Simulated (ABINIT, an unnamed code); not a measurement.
# BaS (Fm-3m): G0W0 with ABINIT, start to end

Wanted: ground state, empty states, screening and self-energy for BaS (Fm-3m).

Main program and level: ABINIT 10.8.3; PBE and many-body steps on it, plane waves.

## Step 1: The starting structure

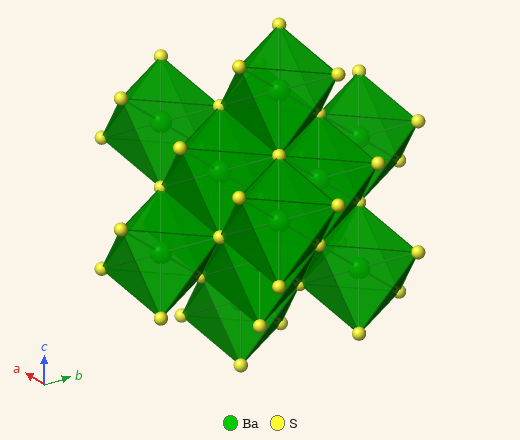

The cell as given, from a free direction (barium green, sulfur yellow). This picture shows the conventional cell, with its axes. Some periodic images of atoms are drawn too.

The cell and positions come from the Crystallography Open Database and are kept as given unless a step says otherwise. Spin-orbit coupling is left out unless a step names it.

## Step 2: Ground state

This step: ABINIT 10.8.3; DFT, PBE, plane waves, norm-conserving pseudopotentials.

The ground-state density comes first.

File run.abi:

```
acell 3*1.0 Angstrom
rprim 
  0.000000000000 3.193750000000 3.193750000000
  3.193750000000 0.000000000000 3.193750000000
  3.193750000000 3.193750000000 0.000000000000
ntypat 2
znucl 56 16
natom 2
typat 1 2
xred 
  0.000000000000 0.000000000000 0.000000000000
  0.500000000000 0.500000000000 0.500000000000
pp_dirpath "pseudos"
pseudos "Ba.upf, S.upf"
ecut 20
ngkpt 6 6 6
nshiftk 1
shiftk 0 0 0
kptopt 1
chksymbreak 0
nband 13
occopt 1
tolvrs 1e-10
nstep 60
prtwf 0
optforces 0
optstress 0
indata_prefix "in"
outdata_prefix "out"
tmpdata_prefix "tmp"
```

Started as:

```
$ OMP_NUM_THREADS=1 mpirun -n 4 abinit run.abi > log
```

Numbers of over 12 decimals in the logs are rounded to 6 here.

Log:

```text
.Version 10.8.3 of ABINIT. v10.8.2 released Aug 2026.

 Symmetries : space group Fm -3 m (#225); Bravais cF (face-center cubic)
================================================================================
 Values of the parameters that define the memory need of the present run
     intxc =       0    ionmov =       0      iscf =       7    lmnmax =       6
     lnmax =       6     mgfft =      36  mpssoang =       3    mqgrid =    3001
     natom =       2  nloc_mem =       1    nspden =       1   nspinor =       1
    nsppol =       1      nsym =      48    n1xccc =    2501    ntypat =       2
    occopt =       1   xclevel =       2
-    mband =          13        mffmem =           1         mkmem =           4
       mpw =        1895          nfft =       46656          nkpt =          16
================================================================================
  Rough estimation (10% accuracy) of disk space for files :
================================================================================

--------------------------------------------------------------------------------
------------- Echo of variables that govern the present computation ------------
--------------------------------------------------------------------------------
 -outvars: echo values of preprocessed input variables --------
            acell      1.8897261259E+00  1.8897261259E+00  1.8897261259E+00 Bohr

      chksymbreak           0
             ecut      2.00000000E+01 Hartree
-          fftalg         312

              ixc     -101130
              kpt      0.00000000E+00  0.00000000E+00  0.00000000E+00
                       1.66666667E-01  0.00000000E+00  0.00000000E+00
                       3.33333333E-01  0.00000000E+00  0.00000000E+00
                       5.00000000E-01  0.00000000E+00  0.00000000E+00
                       1.66666667E-01  1.66666667E-01  0.00000000E+00
                       3.33333333E-01  1.66666667E-01  0.00000000E+00
                       5.00000000E-01  1.66666667E-01  0.00000000E+00
                      -3.33333333E-01  1.66666667E-01  0.00000000E+00
                      -1.66666667E-01  1.66666667E-01  0.00000000E+00
   [... 5 further rows ...]
                      -3.33333333E-01  3.33333333E-01  1.66666667E-01
                      -3.33333333E-01  5.00000000E-01  1.66666667E-01
         kptrlatt        6    0    0      0    6    0      0    0    6
          kptrlen      5.12113274E+01
P           mkmem           4
            natom           2
            nband          13
            ngfft          36      36      36
             nkpt          16
            nstep          60
             nsym          48
           ntypat           2
              occ      2.000000  2.000000  2.000000  2.000000  2.000000  2.000000
                       2.000000  2.000000  0.000000  0.000000  0.000000  0.000000
                       0.000000
        optforces           0
        optstress           0
            prtwf           0
            rprim      0.0000000000E+00  3.1937500000E+00  3.1937500000E+00
[...]
spgroup         225

           tolvrs      1.00000000E-10

             xred      0.0000000000E+00  0.0000000000E+00  0.0000000000E+00
[...]
znucl       56.00000   16.00000

================================================================================

 chkinp: Checking input parameters for consistency.

================================================================================
== DATASET  1 ==================================================================
-   mpi_nproc: 4, omp_nthreads: 1 (-1 if OMP is not activated)

--- !DatasetInfo
iteration_state: {dtset: 1, }
dimensions: {natom: 2, nkpt: 16, mband: 13, nsppol: 1, nspinor: 1, nspden: 1, mpw: 1895, }
cutoff_energies: {ecut:  20.0, pawecutdg:  -1.0, }
electrons: {nelect:   1.60000000E+01, charge:   0.00000000E+00, occopt:   1.00000000E+00, tsmear:   1.00000000E-02, }

 Real(R)+Recip(G) space primitive vectors, cartesian coordinates (Bohr,Bohr^-1):
 R(1)=  0.0000000  6.0353128  6.0353128  G(1)= -0.0828457  0.0828457  0.0828457
 R(2)=  6.0353128  0.0000000  6.0353128  G(2)=  0.0828457 -0.0828457  0.0828457
 R(3)=  6.0353128  6.0353128  0.0000000  G(3)=  0.0828457  0.0828457 -0.0828457
 Unit cell volume ucvol=  4.3967255E+02 bohr^3
 Angles (23,13,12)=  6.00000000E+01  6.00000000E+01  6.00000000E+01 degrees

 getcut: wavevector=  0.0000  0.0000  0.0000  ngfft=  36  36  36
         ecut(hartree)=     20.000   => boxcut(ratio)=   2.09511

--- Pseudopotential description ------------------------------------------------
- Ba Generated using ONCVPSP code by D. R. Hamann
- 56.00000  10.00000  171031                  znucl, zion, pspdat
12 -101130 2 -1 1958                          pspcod,pspxc,lmax,lloc,mmax
     nproj     2     2     2
  pspatm : epsatm=   26.75150155
         --- l  ekb(1:nproj) -->
[...]
pspatm: atomic psp has been read  and splines computed

- S Generated using ONCVPSP code by D. R. Hamann
- 16.00000   6.00000  171031                  znucl, zion, pspdat
12 -101130 2 -1 1146                          pspcod,pspxc,lmax,lloc,mmax
     nproj     2     2     2
  pspatm : epsatm=    9.01821529
         --- l  ekb(1:nproj) -->
[...]
2   -3.547662   -0.986524
 pspatm: atomic psp has been read  and splines computed

   5.72315469E+02                                ecore*ucvol(ha*bohr**3)
--------------------------------------------------------------------------------

_setup2: Arith. and geom. avg. npw (full set) are    1876.949    1876.934

================================================================================

--- !BeginCycle
iteration_state: {dtset: 1, }
solver: {iscf: 7, nstep: 60, nline: 4, wfoptalg: 0, }
tolerances: {tolvrs: 1.00E-10, }

     iter   Etot(hartree)      deltaE(h)  residm     vres2
 ETOT  1  -39.242068987225    -3.924E+01 3.180E-02 1.182E+02
 ETOT  2  -39.275234710255    -3.317E-02 2.365E-03 2.172E+01
 ETOT  3  -39.281209828319    -5.975E-03 6.469E-04 1.290E-01
 ETOT  4  -39.281229767250    -1.994E-05 3.008E-04 3.963E-03
 ETOT  5  -39.281230292591    -5.253E-07 1.605E-04 5.116E-04
 ETOT  6  -39.281230330662    -3.807E-08 1.003E-04 6.916E-06
 ETOT  7  -39.281230331016    -3.540E-10 5.442E-05 1.151E-07
 ETOT  8  -39.281230331027    -1.058E-11 1.039E-04 2.661E-09
 ETOT  9  -39.281230331027    -2.984E-13 5.802E-05 1.062E-11

 At SCF step    9       vres2   =  1.06E-11 < tolvrs=  1.00E-10 =>converged.

--- !ResultsGS
iteration_state: {dtset: 1, }
comment   : Summary of ground state results
lattice_vectors:
- [  0.0000000,   6.0353128,   6.0353128, ]
- [  6.0353128,   0.0000000,   6.0353128, ]
- [  6.0353128,   6.0353128,   0.0000000, ]
lattice_lengths: [   8.53522,    8.53522,    8.53522, ]
lattice_angles: [ 60.000,  60.000,  60.000, ] # degrees, (23, 13, 12)
lattice_volume:   4.3967255E+02
convergence: {deltae: -2.984E-13, res2:  1.062E-11, residm:  5.802E-05, diffor:  0.000E+00, }
etotal    :  -3.92812303E+01
entropy   :   0.00000000E+00
fermie    :   1.35251724E-01
cartesian_stress_tensor: null
pressure_GPa: null
xred      :
- [  0.0000E+00,   0.0000E+00,   0.0000E+00, Ba]
- [  5.0000E-01,   5.0000E-01,   5.0000E-01,  S]
cartesian_forces: null
force_length_stats: {min: null, max: null, mean: null, }

 Integrated electronic density in atomic spheres:
 ------------------------------------------------
 Atom  Sphere_radius  Integrated_density
    1        2.00000          5.25430540
    2        2.00000          3.90719631
================================================================================

 ----iterations are completed or convergence reached----

 Mean square residual over all n,k,spin=   33.073E-08; max=  58.017E-06
 reduced coordinates (array xred) for    2 atoms
       0.000000000000      0.000000000000      0.000000000000
       0.500000000000      0.500000000000      0.500000000000
 rms dE/dt=  0.0000E+00; max dE/dt=  0.0000E+00; dE/dt below (all hartree)
    1       0.000000000000      0.000000000000      0.000000000000
    2       0.000000000000      0.000000000000      0.000000000000

 cartesian coordinates (angstrom) at end:
    1      0.000000     0.000000     0.000000
    2      3.193750     3.193750     3.193750
 length scales=  1.889726125908  1.889726125908  1.889726125908 bohr
              =  1.000000000000  1.000000000000  1.000000000000 angstroms
 prteigrs : about to open file out_EIG
 Fermi (or HOMO) energy (hartree) =   0.13525   Average Vxc (hartree)=  -0.32348
 Eigenvalues (hartree) for nkpt=  16  k points:
 kpt#   1, nband= 13, wtk=  0.00463, kpt=  0.0000  0.0000  0.0000 (reduced coord)
  -0.82223   -0.27251   -0.27251   -0.27251   -0.24447    0.13525    0.13525    0.13525
   0.26850    0.27880    0.27880    0.27880    0.31275
 prteigrs : prtvol=0 or 1, do not print more k-points.

--- !EnergyTerms
iteration_state     : {dtset: 1, }
comment             : Components of total free energy in Hartree
kinetic             :  1.04138794732330E+01
hartree             :  4.59963194922186E+00
xc                  : -9.90362167133526E+00
Ewald energy        : -3.12456541786108E+01
psp_core            :  1.30168570283962E+00
local_psp           : -1.93928962182889E+01
non_local_psp       :  4.94574461191331E+00
total_energy        : -3.92812303310272E+01
total_energy_eV     : -1.06889673075492E+03
band_energy         : -3.15279145431248E+00

== END DATASET(S) ==============================================================
================================================================================

 -outvars: echo values of variables after computation  --------
           etotal     -3.9281230331E+01
            nband          13
             nkpt          16
          spgroup         225
 [... the other variables as echoed above ...]

 Calculation completed.
```

Elapsed: 5.8 s, on 4 MPI ranks of Arm Neoverse V1, shared host; peak memory 0.26 GiB; 22 s of CPU time.

Numbers from this step:

```
total energy               : -1068.8967 eV
gap                        : 2.146 eV
k of the valence top       : 0, 0, 0
k of the conduction bottom : 0.5, 0.5, 0
least direct gap           : 2.272 eV
```

The gap is indirect, with the least direct gap 0.13 eV higher.

## Step 3: Bands along the symmetry lines

Levels along a band path, at the cheap level, show where the edges lie and whether the meshes to come will hold them.

File run.abi:

```
acell 3*1.0 Angstrom
rprim 
  0.000000000000 3.193750000000 3.193750000000
  3.193750000000 0.000000000000 3.193750000000
  3.193750000000 3.193750000000 0.000000000000
ntypat 2
znucl 56 16
natom 2
typat 1 2
xred 
  0.000000000000 0.000000000000 0.000000000000
  0.500000000000 0.500000000000 0.500000000000
pp_dirpath "pseudos"
pseudos "Ba.upf, S.upf"
ecut 20
iscf -2
irdden 1
kptopt 0
nkpt 50
kpt 
  0.00000000 0.00000000 0.00000000
  0.06250000 0.00000000 0.06250000
  0.12500000 0.00000000 0.12500000
  0.18750000 0.00000000 0.18750000
  0.25000000 0.00000000 0.25000000
  0.31250000 0.00000000 0.31250000
  0.37500000 0.00000000 0.37500000
  0.43750000 0.00000000 0.43750000
  0.50000000 0.00000000 0.50000000
  0.51562500 0.03125000 0.51562500
  0.53125000 0.06250000 0.53125000
  0.54687500 0.09375000 0.54687500
  0.56250000 0.12500000 0.56250000
  0.57812500 0.15625000 0.57812500
  0.59375000 0.18750000 0.59375000
  0.60937500 0.21875000 0.60937500
  0.62500000 0.25000000 0.62500000
  0.37500000 0.37500000 0.75000000
  0.32812500 0.32812500 0.65625000
  0.28125000 0.28125000 0.56250000
  0.23437500 0.23437500 0.46875000
  0.18750000 0.18750000 0.37500000
  0.14062500 0.14062500 0.28125000
  0.09375000 0.09375000 0.18750000
  0.04687500 0.04687500 0.09375000
  0.00000000 0.00000000 0.00000000
  0.06250000 0.06250000 0.06250000
  0.12500000 0.12500000 0.12500000
  0.18750000 0.18750000 0.18750000
  0.25000000 0.25000000 0.25000000
  0.31250000 0.31250000 0.31250000
  0.37500000 0.37500000 0.37500000
  0.43750000 0.43750000 0.43750000
  0.50000000 0.50000000 0.50000000
  0.50000000 0.46875000 0.53125000
  0.50000000 0.43750000 0.56250000
  0.50000000 0.40625000 0.59375000
  0.50000000 0.37500000 0.62500000
  0.50000000 0.34375000 0.65625000
  0.50000000 0.31250000 0.68750000
  0.50000000 0.28125000 0.71875000
  0.50000000 0.25000000 0.75000000
  0.50000000 0.21875000 0.71875000
  0.50000000 0.18750000 0.68750000
  0.50000000 0.15625000 0.65625000
  0.50000000 0.12500000 0.62500000
  0.50000000 0.09375000 0.59375000
  0.50000000 0.06250000 0.56250000
  0.50000000 0.03125000 0.53125000
  0.50000000 0.00000000 0.50000000
istwfk *1
nband 15
nbdbuf 2
tolwfr 1e-08
nstep 40
prtwf 0
prtvol 0
indata_prefix "in"
outdata_prefix "out"
tmpdata_prefix "tmp"
```

Log:

```text
.Version 10.8.3 of ABINIT. v10.8.2 released Aug 2026.

 Symmetries : space group Fm -3 m (#225); Bravais cF (face-center cubic)
[... echo of the input left out ...]
== DATASET  1 ==================================================================
-   mpi_nproc: 4, omp_nthreads: 1 (-1 if OMP is not activated)

--- !DatasetInfo
iteration_state: {dtset: 1, }
dimensions: {natom: 2, nkpt: 50, mband: 15, nsppol: 1, nspinor: 1, nspden: 1, mpw: 1899, }
cutoff_energies: {ecut:  20.0, pawecutdg:  -1.0, }
electrons: {nelect:   1.60000000E+01, charge:   0.00000000E+00, occopt:   1.00000000E+00, tsmear:   1.00000000E-02, }

 Real(R)+Recip(G) space primitive vectors, cartesian coordinates (Bohr,Bohr^-1):
 R(1)=  0.0000000  6.0353128  6.0353128  G(1)= -0.0828457  0.0828457  0.0828457
 R(2)=  6.0353128  0.0000000  6.0353128  G(2)=  0.0828457 -0.0828457  0.0828457
 R(3)=  6.0353128  6.0353128  0.0000000  G(3)=  0.0828457  0.0828457 -0.0828457
 Unit cell volume ucvol=  4.3967255E+02 bohr^3
 Angles (23,13,12)=  6.00000000E+01  6.00000000E+01  6.00000000E+01 degrees

 getcut: wavevector=  0.0000  0.0000  0.0000  ngfft=  36  36  36
         ecut(hartree)=     20.000   => boxcut(ratio)=   2.09511

--- Pseudopotential description ------------------------------------------------
- Ba Generated using ONCVPSP code by D. R. Hamann
- 56.00000  10.00000  171031                  znucl, zion, pspdat
12 -101130 2 -1 1958                          pspcod,pspxc,lmax,lloc,mmax
     nproj     2     2     2
  pspatm : epsatm=   26.75150155
         --- l  ekb(1:nproj) -->
             0    6.667868    0.674319
             1    5.008801    0.408242
             2    2.532546    0.415477
 pspatm: atomic psp has been read  and splines computed

- S Generated using ONCVPSP code by D. R. Hamann
- 16.00000   6.00000  171031                  znucl, zion, pspdat
12 -101130 2 -1 1146                          pspcod,pspxc,lmax,lloc,mmax
     nproj     2     2     2
  pspatm : epsatm=    9.01821529
         --- l  ekb(1:nproj) -->
[...]
pspatm: atomic psp has been read  and splines computed

--------------------------------------------------------------------------------

================================================================================
 prteigrs : about to open file out_EIG
 Non-SCF case, kpt    1 (  0.00000  0.00000  0.00000), residuals and eigenvalues=
  3.22E-09  4.14E-09  3.63E-09  9.50E-09  5.93E-09  2.89E-09  3.98E-09  7.09E-09
  1.84E-09  1.60E-09  3.52E-09  4.33E-09  7.70E-09  9.35E-09  3.15E-09
 -8.2223E-01 -2.7251E-01 -2.7251E-01 -2.7251E-01 -2.4447E-01  1.3525E-01
  1.3525E-01  1.3525E-01  2.6850E-01  2.7880E-01  2.7880E-01  2.7880E-01
[...]
Non-SCF case, kpt    2 (  0.06250  0.00000  0.06250), residuals and eigenvalues=
  3.81E-09  7.40E-09  2.23E-09  7.49E-09  5.38E-09  9.22E-09  4.82E-09  3.32E-09
[...]
5.10E-09  3.61E-09  6.89E-09  7.17E-09  3.36E-09  3.92E-09  1.31E-09  4.17E-09
  7.78E-09  2.48E-09  3.98E-09  7.10E-09  7.97E-09  3.69E-09  6.52E-09
[...]
Non-SCF case, kpt   49 (  0.50000  0.03125  0.53125), residuals and eigenvalues=
[...]
Non-SCF case, kpt   50 (  0.50000  0.00000  0.50000), residuals and eigenvalues=
[...]
-8.2012E-01 -2.9025E-01 -2.7952E-01 -2.7952E-01 -2.4119E-01  1.1695E-01
  1.3062E-01  1.3062E-01  2.1412E-01  3.5455E-01  3.5784E-01  4.1215E-01
[...]
--- !ResultsGS
iteration_state: {dtset: 1, }
comment   : Summary of ground state results
lattice_vectors:
- [  0.0000000,   6.0353128,   6.0353128, ]
- [  6.0353128,   0.0000000,   6.0353128, ]
- [  6.0353128,   6.0353128,   0.0000000, ]
lattice_lengths: [   8.53522,    8.53522,    8.53522, ]
lattice_angles: [ 60.000,  60.000,  60.000, ] # degrees, (23, 13, 12)
lattice_volume:   4.3967255E+02
convergence: {deltae:  0.000E+00, res2:  0.000E+00, residm:  9.888E-09, diffor:  0.000E+00, }
etotal    :  -3.92812303E+01
entropy   :   0.00000000E+00
fermie    :   1.35251724E-01
cartesian_stress_tensor: null
pressure_GPa: null
xred      :
- [  0.0000E+00,   0.0000E+00,   0.0000E+00, Ba]
- [  5.0000E-01,   5.0000E-01,   5.0000E-01,  S]
cartesian_forces: null
force_length_stats: {min: null, max: null, mean: null, }

 Integrated electronic density in atomic spheres:
 ------------------------------------------------
 Atom  Sphere_radius  Integrated_density
[...]
================================================================================

 ----iterations are completed or convergence reached----

 Mean square residual over all n,k,spin=   44.410E-10; max=  98.884E-10
 reduced coordinates (array xred) for    2 atoms
       0.000000000000      0.000000000000      0.000000000000
       0.500000000000      0.500000000000      0.500000000000

 cartesian coordinates (angstrom) at end:
    1      0.000000     0.000000     0.000000
    2      3.193750     3.193750     3.193750
 length scales=  1.889726125908  1.889726125908  1.889726125908 bohr
              =  1.000000000000  1.000000000000  1.000000000000 angstroms
 prteigrs : about to open file out_EIG
 Eigenvalues (hartree) for nkpt=  50  k points:
 kpt#   1, nband= 15, wtk=  1.00000, kpt=  0.0000  0.0000  0.0000 (reduced coord)
[...]
kpt#   2, nband= 15, wtk=  1.00000, kpt=  0.0625  0.0000  0.0625 (reduced coord)
[...]
kpt#   3, nband= 15, wtk=  1.00000, kpt=  0.1250  0.0000  0.1250 (reduced coord)
[...]
kpt#  49, nband= 15, wtk=  1.00000, kpt=  0.5000  0.0313  0.5313 (reduced coord)
  -0.82012   -0.29015   -0.28021   -0.27962   -0.24023    0.11692    0.12902    0.13011
   0.21576    0.35578    0.35988    0.40673    0.41218    0.41642    0.45192
 kpt#  50, nband= 15, wtk=  1.00000, kpt=  0.5000  0.0000  0.5000 (reduced coord)
  -0.82012   -0.29025   -0.27952   -0.27952   -0.24119    0.11695    0.13062    0.13062
   0.21412    0.35455    0.35784    0.41215    0.41215    0.41678    0.44780

== END DATASET(S) ==============================================================
================================================================================

 -outvars: echo values of variables after computation  --------
            nband          15
             nkpt          50
          spgroup         225
 [... the other variables as echoed above ...]

 Calculation completed.
```

Wall time 8 s (4 MPI ranks); peak memory 0.26 GiB; 32 s of CPU time.

Numbers from this step:

```yaml
gap: 2.146 eV
k_of_the_valence_top: 0, 0, 0
k_of_the_conduction_bottom: 0.5, 0, 0.5
least_direct_gap: 2.272 eV
```

The gap is 2.146 eV, as in the run before at this level.

Electronic bands along the path, in eV, zero at the top of the highest filled band; v1 is the highest filled band, c1 the lowest empty one:

| point | v4 | v3 | v2 | v1 | c1 | c2 | c3 | c4 |
| --- | --- | --- | --- | --- | --- | --- | --- | --- |
| Γ | -10.33 | 0.00 | 0.00 | 0.00 | 3.63 | 3.91 | 3.91 | 3.91 |
| X | -10.24 | -0.50 | -0.13 | -0.13 | 2.15 | 5.97 | 6.06 | 7.53 |
| U | -9.74 | -0.92 | -0.59 | -0.51 | 3.32 | 5.97 | 6.63 | 6.78 |
| jump to K | -9.74 | -0.92 | -0.59 | -0.51 | 3.32 | 5.97 | 6.63 | 6.78 |
| Γ | -10.33 | 0.00 | 0.00 | 0.00 | 3.63 | 3.91 | 3.91 | 3.91 |
| L | -9.10 | -1.90 | -1.06 | -1.06 | 5.58 | 5.67 | 6.35 | 6.35 |
| W | -9.70 | -1.10 | -0.47 | -0.47 | 4.30 | 4.30 | 6.33 | 6.90 |
| X | -10.24 | -0.50 | -0.13 | -0.13 | 2.15 | 5.97 | 6.06 | 7.53 |

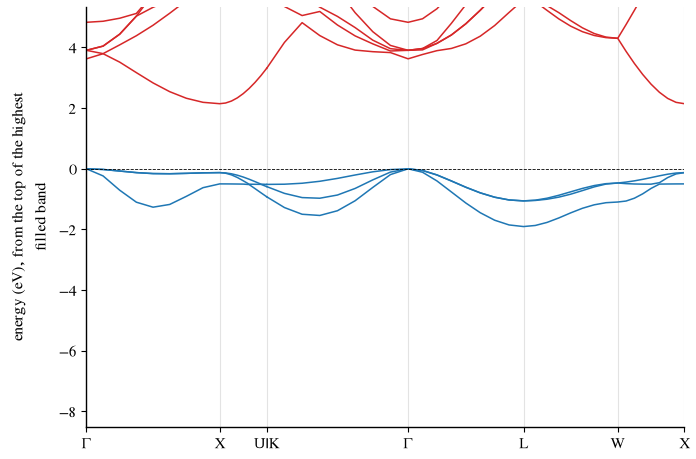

Electronic bands along the path; lines of filled and empty bands in two colours.

[end of part 1 of 2]

[Paths, hosts, dates, memory and timing lines, banners, echoed tables and standing remarks are left out of the program output.]

[Logs are printed without paths, hosts, clocks, repeated set-up lines and the standing remarks that a program may print on its own settings, such as how far it seeks lower states.]

[Runs of the session that timed out or met a known fault of the program may be left out.]

[Hosts, paths, dates, database ids (printed as entryN), source tags and the programs' standing remarks are cut or masked in the printed files.]

[G0W0 gaps are taken among the corrected bands and points alone; a level outside them can change the order at an edge.]

[Where the unnamed code stands beside ABINIT at settings called matched, ABINIT's density can come from a denser mesh and the files from another edition; pairs whose starting gaps differed by over 0.03 eV were left out, so agreement reads better than it is.]
